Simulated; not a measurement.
# P_Ga (+2) in a 54-atom cell of GaN (F-43m), part 2 of 2

Aim: the structure, spin and electronic states of P_Ga in GaN (F-43m) with charge +2. The model is a cell of 54 host atoms with 1 Ga taken out and 1 P put in.

Plane-wave PAW DFT, r2SCAN; relaxation and single points of a defect supercell at fixed charge in a uniform background.

So far: Starting point; Relaxing the atoms, r2SCAN.

## 3. Single point

Level of this step: plane-wave PAW DFT, r2SCAN; single point of a charged defect supercell on the structure relaxed with r2SCAN; PAW set soft_1.

This run also reports how far each state near the gap is spread.

File qp2.point/input.yaml:

```yaml
crystal:
  checkpoint: "../qp2.relax.run"
  host: checkpoint
total_charge: 2
basis:
  ecutwfc: 500
  xc_grid: 2
hamiltonian:
  xc: r2scan
  pseudopotentials: { kind: paw, paw: { folder: soft_1 } }
kpoints:
  mp_grid: { grid: [2, 2, 2], shift: [0.5, 0.5, 0.5] }
scf:
  occupations: { method: fixed }
  max_iter: 100
output:
  forces: true
  eigenvalues: true
  charged_corrections:
    epsilon: 6.0
    static_epsilon: 10.56
    defect_position: [0.333333, 0.666667, 0.666667]
  eigenstates: { localisation: true }
  populations: true
checkpoint:
  read: "../qp2.relax.run"
  write: "../qp2.point.run"
  compress: false
  write_wavefunctions: false
  write_every: 100000
```

Command:

```console
$ dft run input.yaml --threads 4 --pin off --max-ram 15073MiB --backend cpu --events-out ev --progress --plain --runs-dir out
```

Numbers of over 12 decimals in the logs are rounded to 6 here.

The program printed:

```text
[...]
crystal.checkpoint: the structure is that of <dir>, a `relax` run, at its step 6: its result, under r2scan at a charge of 2 e; 54 atoms read, 0 with a starting moment; crystal.structure_sha256 for this input is
[...]
Crystal: 54 atoms, lattice volume = 614.353 Å³
Basis set: ecut = 500 eV, 15593 PW (Γ), exchange–correlation on 144×144×144 points (8 copies of the dense FFT grid, shifted against one another)
Bands: 292, of which v1, the nominal top of the filled ones, is band 238 counted from 1 (237 counted from 0)
Symmetry: 1 space group operations
[...]
k-points: 4 of 8 (time reversal used)
[...]
SCF iter   1: F=—  HF=-109752.308494 eV  |F-HF|=—  |Δ(HF+E_count)|=         —  Δρ=2.30e-6  dr2=3.90e-8  dr2_τ=6.66e-10  ethr=2.59e-11  ⟨swp⟩=3.0  Hψ=2871  notcnv=0
[...]
SCF iter   2: F=-109752.308494 eV  HF=-109752.308494 eV  |F-HF|=6.18e-9  |Δ(HF+E_count)|=   1.47e-8  Δρ=1.59e-6  dr2=1.85e-8  dr2_τ=2.97e-10  ethr=8.18e-12  ⟨swp⟩=3.0  Hψ=2848  notcnv=0
SCF 1 converged in 2 iterations: F = -109752.308494 eV  dr2 = 1.85e-8
[...]
SCF converged after 2 iterations
Free energy (F): -109752.308494 eV
[...]
Internal energy: -109752.308494 eV  (E = F + TS)
E sigma→0 (E₀):  -109752.308494 eV
Fermi energy:    9.278578 eV
[...]
--- Forces (eV/Å), atoms counted from 1 ---
  atom   1  Ga    -0.00037171    -0.00018291     0.00014163
  atom   2  N     -0.00025345     0.00005694     0.00016393
  [... 15 atoms left out ...]
  atom  18  N     -0.00962351     0.00706293     0.00784068
  [... 2 atoms left out ...]
  atom  21  Ga    -0.00313744    -0.00164341     0.00080107
  [... 7 atoms left out ...]
  atom  29  Ga    -0.00143561     0.00270569    -0.00127725
  atom  30  N      0.00796084    -0.00668306     0.00916260
  [... 2 atoms left out ...]
  atom  33  Ga    -0.00070567    -0.00144660     0.00328130
  atom  34  N      0.00643870     0.00942253    -0.00660604
  atom  35  P      0.00255085    -0.00318090    -0.00239809
  atom  36  N     -0.00796002    -0.00700695    -0.00675891
  [... 10 atoms left out ...]
  atom  47  Ga    -0.00082492     0.00028773    -0.00390594
  [... 3 atoms left out ...]
  atom  51  Ga     0.00029579    -0.00455415    -0.00049410
  [... 3 atoms left out ...]
  max |Σ_I F_I| component: 6.02e-3 eV/Å
--- Charged-cell corrections in eV (Makov–Payne, q = +2.000 e, ε = 6.000 of the electrons, 10.560 with the ions) ---
[...]
E_corr1          = +1.630788  (monopole, q²α_M/2εL)
  F Makov-Payne    = n/a  (the rows are of the electrons' constant alone; dft place-levels tells what screens the charge)
[...]
--- Band table (eV) ---
[...]
[... further k-points left out ...]
--- Löwdin populations: 54 sites ---
  site symbol       q [e]
     0     Ga     12.1351
     1      N      5.7894
  [... 15 atoms left out ...]
    17      N      5.7805
  [... 2 atoms left out ...]
    20     Ga     12.1381
  [... 7 atoms left out ...]
    28     Ga     12.1381
    29      N      5.7805
  [... 2 atoms left out ...]
    32     Ga     12.1381
    33      N      5.7805
    34      P      3.2820
    35      N      5.7804
  [... 10 atoms left out ...]
    46     Ga     12.1381
  [... 3 atoms left out ...]
    50     Ga     12.1381
  [... 3 atoms left out ...]
  spilling = 0.001993 (of n_electrons = 476.000000)
```

Run time: 51 s. Hardware: 4 threads of Arm Neoverse V1, shared host; peak memory 4.2 GiB.

From eigenstates.tsv, first k-point; energies on the run's zero. The participation number counts the atoms that a state is spread over, of 54; bands count from 0.

| spin | band | energy (eV) | occupation | participation | largest share on | share |
| --- | --- | --- | --- | --- | --- | --- |
| both | 232 | 8.633 | 2.00 | 24.3 | N38 | 0.10 |
| both | 233 | 8.639 | 2.00 | 29.6 | N2 | 0.05 |
| both | 234 | 8.810 | 2.00 | 32.1 | N38 | 0.06 |
| both | 235 | 8.810 | 2.00 | 32.1 | N38 | 0.06 |
| both | 236 | 9.279 | 2.00 | 28.1 | N44 | 0.07 |
| both | 237 | 9.279 | 2.00 | 28.1 | N40 | 0.07 |
| both | 238 | 12.046 | 0.00 | 50.4 | N18 | 0.03 |
| both | 239 | 13.432 | 0.00 | 35.5 | P35 | 0.08 |
| both | 240 | 13.625 | 0.00 | 30.6 | P35 | 0.09 |
| both | 241 | 13.625 | 0.00 | 30.7 | P35 | 0.09 |
| both | 242 | 13.978 | 0.00 | 48.7 | P35 | 0.04 |

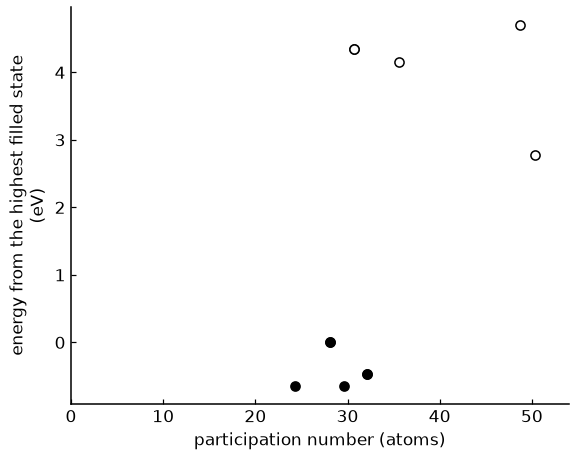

States next to the filling edge at the first k-point: energy against spread. Filled marks are occupied, open marks empty.

Under r2SCAN at the first k-point of a 2×2×2 shifted mesh, the highest filled state is spread over 28 of 54 atoms, and the lowest empty one, 2.77 eV above it, is spread over 50 of 54 atoms.

Löwdin populations of the atoms near the centre, and their excess over far atoms of the same element, which can also hold differences between inequivalent host sites (the log counts sites from 0):

| atom | distance from the centre (Å) | electrons | excess |
| --- | --- | --- | --- |
| P35 | 0.01 | 3.282 | - |
| N34 | 1.70 | 5.781 | -0.002 |
| N30 | 1.70 | 5.781 | -0.002 |
| N36 | 1.71 | 5.780 | -0.003 |
| N18 | 1.71 | 5.780 | -0.002 |
| Ga51 | 3.18 | 12.138 | 0.000 |
| Ga33 | 3.18 | 12.138 | 0.000 |
| Ga47 | 3.19 | 12.138 | 0.000 |

From the caveats of place-levels on the r2SCAN run of this state at a 2×2×2 shifted mesh, each cut to its opening words:

- charge +2: it parts from the run at its places by a charge that spreads by about 2.4 Å along one vector (1.3 Å or more is wide), by its potential at epsilon 6, taken for [...]
- charge +2: its alignment with the host at atomic sites is doubtful: the mean over the far sites moves by -0.2409 eV from their farther parts to their nearer, more than [...]

## 4. What came out

```yaml
charge: +2
total_moment: none, the run has no spin polarisation
energy_gained_in_the_first_finished_relaxation_of_this_state_as_set_up: 3.80 eV, from the randomly displaced start
largest_displacement_from_the_ideal_sites: 0.24 Å
neighbours_of_p35: N 1.71, N 1.71, N 1.71, N 1.71, Ga 3.19, Ga 3.19, Ga 3.19, Ga 3.19, Ga 3.19, Ga 3.19, Ga 3.19, Ga 3.19, Ga 3.19, Ga 3.19 Å
move_of_p35_off_its_site: 0.00 Å
highest_filled_state_at_the_first_k_point: spread over 28 of 54 atoms
lowest_empty_state_at_the_first_k_point: 2.77 eV above it, spread over 50 of 54 atoms
```

What this shows: At charge +2 the cell relaxes by 3.80 eV from its start (a figure that depends in part on that start) in its first finished relaxation; after the last one (r2SCAN) atoms stand up to 0.24 Å from the ideal sites; at the first k-point the highest filled state is spread over 28 of 54 atoms and the lowest empty one lies 2.77 eV above it. place-levels (r2SCAN) holds charge +2 at 0 μB, and puts (+2/+1) at 2.20 eV (with band filling) (no change of the lowest state) above the valence top, with a gap of 2.17 eV. The energy fell by 3.796 eV from the randomly displaced start; against the sites as typed, N36 ends farthest off, by 0.24 Å, once the mean shift is taken out. Against a neutral run at the same places, place-levels reads the difference in charge as wide (2.35 Å where it is widest against the cell, wide from 1.35 Å); the carrier so read can be that of either run. Limits: r2SCAN makes the gap too small and tends to spread out bound carriers.

[Logs are printed without paths, hosts, clocks, repeated set-up lines and the standing remarks that a program may print on its own settings, such as how far it seeks lower states.]

[Hosts, paths, dates, database ids (printed as entryN), source tags and the programs' standing remarks are cut or masked in the printed files.]

[A defect's name tells the site on which it was built; relaxed atoms can leave that site.]

[For some hosts the program warned that the k-mesh of the response run may be too coarse for force constants and the static dielectric constant; such warnings are not shown here.]
